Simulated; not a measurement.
# BH₇N₂Si: one molecule under many settings, part 2 of 2

Gaussian basis; the settings change from run to run. The steps go on from the part before.

## (7) BLYP/aug-cc-pVDZ

Options: atoms shaken by 0.03 Å, D3(BJ) with three-body dispersion.

File in.yaml:

```yaml
crystal:
  periodic: [false, false, false]
  atoms:
    - {symbol: N, position_ang: [-0.539611, 1.764444, 1.109638]}
    - {symbol: B, position_ang: [-0.010471, 1.126823, -0.040931]}
    - {symbol: Si, position_ang: [0.468734, -0.792726, 0.111407]}
    - {symbol: N, position_ang: [-0.109176, -1.833825, -1.195001]}
    - {symbol: H, position_ang: [-0.825295, 2.672942, 1.121434]}
    - {symbol: H, position_ang: [-0.670079, 1.339344, 1.979577]}
    - {symbol: H, position_ang: [0.106380, 1.843307, -1.058935]}
    - {symbol: H, position_ang: [2.075838, -0.994394, -0.059656]}
    - {symbol: H, position_ang: [0.135755, -1.409589, 1.424309]}
    - {symbol: H, position_ang: [-1.106615, -1.857192, -1.301476]}
    - {symbol: H, position_ang: [0.350188, -1.850003, -1.989776]}
basis:
  gaussian: {orbitals: aug-cc-pVDZ}
hamiltonian: {xc: {name: BLYP}, dispersion: d3bjatm}
output: {forces: true}
```

Command:

```
$ dft run in.yaml --threads 2 --pin off --events-out ev --progress --plain --max-ram 4352MiB
```

The log of the run, shortened:

```text
Functional definition: BLYP
  name "BLYP"
  cite "Becke, Phys. Rev. A 38, 3098 (1988) doi:10.1103/PhysRevA.38.3098"
  cite "Lee, Yang & Parr, Phys. Rev. B 37, 785 (1988) doi:10.1103/PhysRevB.37.785"
[...]
1450 factors; their error is unknown
[...]
mean field -11647.33871059 eV, -428.0318027644 hartree, gradient 4.9e-5 eV, S^2 0.000000; 0 other end points of the search recorded, 0 dependent functions left out
[...]
reference -11647.33919850 eV, -428.0318206948 hartree; 20, 20 occupied and 139, 139 virtual orbitals, 1450 factors
Total energy: -11647.76605055 eV, -428.0475072182 hartree
Atom 0 at    -0.539611     1.764444     1.109638 Å, force     1.290362    -2.297960    -2.088704 eV/Å
Atom 1 at    -0.010471     1.126823    -0.040931 Å, force    -0.281793     1.159982     0.096260 eV/Å
Atom 2 at     0.468734    -0.792726     0.111407 Å, force     2.381968    -0.558039    -0.634177 eV/Å
Atom 3 at    -0.109176    -1.833825    -1.195001 Å, force    -2.748701    -0.043397     5.461982 eV/Å
Atom 4 at    -0.825295     2.672942     1.121434 Å, force    -0.978999     3.507156    -0.105419 eV/Å
Atom 5 at    -0.670079     1.339344     1.979577 Å, force    -0.217859    -1.174915     1.765779 eV/Å
Atom 6 at     0.106380     1.843307    -1.058935 Å, force    -0.084749    -0.576957     0.616356 eV/Å
Atom 7 at     2.075838    -0.994394    -0.059656 Å, force    -1.317189     0.334292     0.265955 eV/Å
Atom 8 at     0.135755    -1.409589     1.424309 Å, force    -0.250601    -0.062453     0.322943 eV/Å
Atom 9 at    -1.106615    -1.857192    -1.301476 Å, force    -0.717611    -0.167369    -0.403499 eV/Å
Atom 10 at     0.350188    -1.850003    -1.989776 Å, force     2.925173    -0.120340    -5.297477 eV/Å
Dipole moment:    -0.368626     0.387268     0.159699 e Å
```

Run time: 3.2 s. Hardware: 2 threads of Arm Neoverse V2, shared host; peak memory 0.41 GiB.

Largest force 6.115 eV/Å, dipole 2.68 D.

## (8) revPBE/def2-SVPD

This run has multiplicity 3, restricted open-shell orbitals, D3(BJ) dispersion.

File in.yaml:

```yaml
crystal:
  periodic: [false, false, false]
  atoms:
    - {symbol: N, position_ang: [-0.533645, 1.758052, 1.082996]}
    - {symbol: B, position_ang: [0.015826, 1.132202, -0.026964]}
    - {symbol: Si, position_ang: [0.561278, -0.812458, 0.064211]}
    - {symbol: N, position_ang: [-0.097520, -1.864376, -1.150709]}
    - {symbol: H, position_ang: [-0.816927, 2.724803, 1.094844]}
    - {symbol: H, position_ang: [-0.679603, 1.290267, 1.963212]}
    - {symbol: H, position_ang: [0.136362, 1.793836, -1.023225]}
    - {symbol: H, position_ang: [2.043566, -0.936909, -0.062741]}
    - {symbol: H, position_ang: [0.174558, -1.363342, 1.403248]}
    - {symbol: H, position_ang: [-1.097680, -1.895231, -1.275080]}
    - {symbol: H, position_ang: [0.359284, -1.883745, -2.049291]}
basis:
  gaussian: {orbitals: def2-SVPD}
magnetization: {spin_polarized: false, initial_magnetization: 2}
hamiltonian: {xc: {name: revPBE}, dispersion: d3bj}
output: {forces: true}
```

Same command.

The log of the run, shortened:

```text
Functional definition: revPBE
  name "revPBE"
  cite "Zhang & Yang, Phys. Rev. Lett. 80, 890 (1998) doi:10.1103/PhysRevLett.80.890"
  cite "Perdew, Burke & Ernzerhof, Phys. Rev. Lett. 77, 3865 (1996) doi:10.1103/PhysRevLett.77.3865"
[...]
1185 factors; their error is unknown
[...]
mean field -11637.81202098 eV, -427.6817033786 hartree, gradient 2.3e-5 eV, S^2 2.000000; 8 other end points of the search recorded, 0 dependent functions left out
[...]
reference -11637.81209155 eV, -427.6817059720 hartree; 21, 19 occupied and 119, 121 virtual orbitals, 1185 factors
Total energy: -11638.30720187 eV, -427.6999009409 hartree
Atom 0 at    -0.533645     1.758052     1.082996 Å, force    -0.664404     0.261293     1.733767 eV/Å
Atom 1 at     0.015826     1.132202    -0.026964 Å, force    -0.016534     0.047569    -0.965853 eV/Å
Atom 2 at     0.561278    -0.812458     0.064211 Å, force     0.583273     0.351198     0.648346 eV/Å
Atom 3 at    -0.097520    -1.864376    -1.150709 Å, force     0.166950    -0.148579    -0.128230 eV/Å
Atom 4 at    -0.816927     2.724803     1.094844 Å, force    -0.056622     0.432827    -0.062721 eV/Å
Atom 5 at    -0.679603     1.290267     1.963212 Å, force    -0.183393    -0.080015     0.485288 eV/Å
Atom 6 at     0.136362     1.793836    -1.023225 Å, force     0.479437    -0.427519    -0.760396 eV/Å
Atom 7 at     2.043566    -0.936909    -0.062741 Å, force     0.350095    -0.297718    -0.399365 eV/Å
Atom 8 at     0.174558    -1.363342     1.403248 Å, force    -0.273271     0.261715     0.238845 eV/Å
Atom 9 at    -1.097680    -1.895231    -1.275080 Å, force    -0.843860    -0.184624     0.034695 eV/Å
Atom 10 at     0.359284    -1.883745    -2.049291 Å, force     0.458328    -0.216147    -0.824376 eV/Å
Dipole moment:    -0.235306    -0.150640    -0.042863 e Å
```

Run time: 8.5 s. Hardware: 2 threads of Arm Neoverse V2, shared host; peak memory 0.41 GiB.

Largest force 1.875 eV/Å, dipole 1.36 D.

## (9) r2SCANh/def2-SVPD

This run has relativity set to scalar.

in.yaml: that of step 8 with these lines changed.

```diff
@@ -16,4 +16,2 @@
   gaussian: {orbitals: def2-SVPD}
-magnetization: {spin_polarized: false, initial_magnetization: 2}
-hamiltonian: {xc: {name: revPBE}, dispersion: d3bj}
-output: {forces: true}
+hamiltonian: {xc: {name: r2SCANh}, pseudopotentials: {relativity: scalar}}
```

The command is unchanged.

The log of the run, shortened:

```text
Functional definition: r2SCANh
  name "r2SCANh"
  cite "Bursch, Neugebauer, Ehlert & Grimme, J. Chem. Phys. 156, 134105 (2022) doi:10.1063/5.0086040"
  cite "Furness, Kaplan, Ning, Perdew & Sun, J. Phys. Chem. Lett. 11, 8208 (2020) doi:10.1021/acs.jpclett.0c02405"
  cite "Furness, Kaplan, Ning, Perdew & Sun, J. Phys. Chem. Lett. 11, 9248 (2020) doi:10.1021/acs.jpclett.0c03077"
  parent r2scan
[...]
1185 factors; their error is unknown
[...]
mean field -11657.71983694 eV, -428.4133021212 hartree, gradient 1.2e-5 eV, S^2 0.000000; 0 other end points of the search recorded, 0 dependent functions left out
reference -11657.71985031 eV, -428.4133026125 hartree; 20, 20 occupied and 120, 120 virtual orbitals, 1185 factors
Total energy: -11657.71985031 eV, -428.4133026125 hartree
Relativity: scalar
```

Wall time 3.2 s (2 threads of Arm Neoverse V2, shared host); peak memory 0.41 GiB.

## (10) PBEsol/def2-mTZVPP

Options: atoms shaken by 0.03 Å, high accuracy.

File in.yaml:

```yaml
crystal:
  periodic: [false, false, false]
  atoms:
    - {symbol: N, position_ang: [-0.563835, 1.787568, 1.088558]}
    - {symbol: B, position_ang: [0.102293, 1.090270, 0.029543]}
    - {symbol: Si, position_ang: [0.509291, -0.796691, 0.021398]}
    - {symbol: N, position_ang: [-0.129253, -1.882066, -1.133325]}
    - {symbol: H, position_ang: [-0.860849, 2.698016, 1.104011]}
    - {symbol: H, position_ang: [-0.723695, 1.325004, 1.989813]}
    - {symbol: H, position_ang: [0.164310, 1.755784, -0.982764]}
    - {symbol: H, position_ang: [2.078312, -0.915566, -0.102360]}
    - {symbol: H, position_ang: [0.227486, -1.397754, 1.371807]}
    - {symbol: H, position_ang: [-1.094349, -1.894007, -1.262241]}
    - {symbol: H, position_ang: [0.353477, -1.878871, -2.043464]}
basis:
  gaussian: {orbitals: def2-mTZVPP}
hamiltonian: {xc: {name: PBEsol}}
accuracy: high
```

The command is unchanged.

The log of the run:

```text
Functional definition: PBEsol
  name "PBEsol"
  cite "Perdew et al., Phys. Rev. Lett. 100, 136406 (2008) doi:10.1103/PhysRevLett.100.136406"
  cite "Perdew, Burke & Ernzerhof, Phys. Rev. Lett. 77, 3865 (1996) doi:10.1103/PhysRevLett.77.3865"
  parent pbesol
  exchange = pbesol_x
  correlation = pbesol_c
2729 factors; integrals over basis functions are off by at most 4.8e-9 eV
mean field evaluation 1: about -11596.4332 eV, gradient 8.8e1 eV
mean field evaluation 2: about -11556.3144 eV, gradient 1.5e2 eV
mean field evaluation 4: about -11610.7076 eV, gradient 1.3e1 eV
mean field evaluation 8: about -11611.2170 eV, gradient 2.7e-1 eV
mean field evaluation 16: about -11611.2129 eV, gradient 2.6e-5 eV
mean field -11611.21285878 eV, -426.7042021973 hartree, gradient 2.9e-8 eV, S^2 0.000000; 0 other end points of the search recorded, 0 dependent functions left out
reference -11611.21286303 eV, -426.7042023537 hartree; 20, 20 occupied and 109, 109 virtual orbitals, 2729 factors
Total energy: -11611.21286303 eV, -426.7042023537 hartree
```

It took 4.6 s on 2 threads of Arm Neoverse V2, shared host; peak memory 0.41 GiB.

## (11) All runs side by side

```
                level  charge  multiplicity  geometry  functions  energy (eV)   time
     LC-wPBE/def2-SVP       0             1    shaken         95   -11638.814  1.2 s
   LC-wPBE/def2-mTZVP       0             1    scaled        100   -11645.066  1.8 s
      r2SCAN50/STO-3G       0             1   relaxed         31   -11507.056  1.6 s
       CCSD/def2-TZVP       0             1    shaken        172   -11630.476   35 s
CAM-B3LYP/aug-cc-pVDZ       0             1    shaken        159   -11647.942  4.7 s
     BLYP/aug-cc-pVDZ       0             1    shaken        159   -11647.766  3.2 s
     revPBE/def2-SVPD       0             3   relaxed        140   -11638.307  8.5 s
    r2SCANh/def2-SVPD       0             1   relaxed        140   -11657.720  3.2 s
   PBEsol/def2-mTZVPP       0             1    shaken        129   -11611.213  4.6 s
```

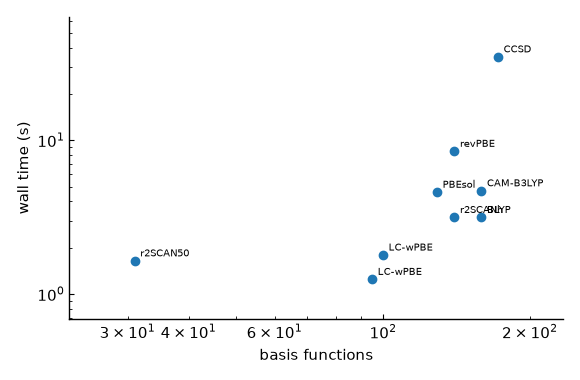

Wall time against the number of basis functions (shared host).

## (12) Results

The summary covers parts 1 to 2.

| quantity | value |
| --- | --- |
| runs | 9 |
| quickest | LC-wPBE/def2-SVP, 1.2 s |
| slowest | CCSD/def2-TZVP, 35 s |
| spread of total energies, same state and geometry | 150.7 eV |

**Reading.** CCSD/def2-TZVP took 28 times as long as LC-wPBE/def2-SVP. The jobs differ in tasks and options as well as level. The totals spread over 151 eV; they can't be compared across methods or bases. Some of these runs are scalar-relativistic and others not, which shifts the totals of all-electron atoms past neon by eV; core potentials, where a basis has them, take the core out of the total altogether. At the PBE0-D4/def2-TZVP geometry and in the same state, runs without warnings or point charges leave forces up to 2.33 eV/Å (r2SCAN50/STO-3G), against 6.1 eV/Å where the atoms were moved.
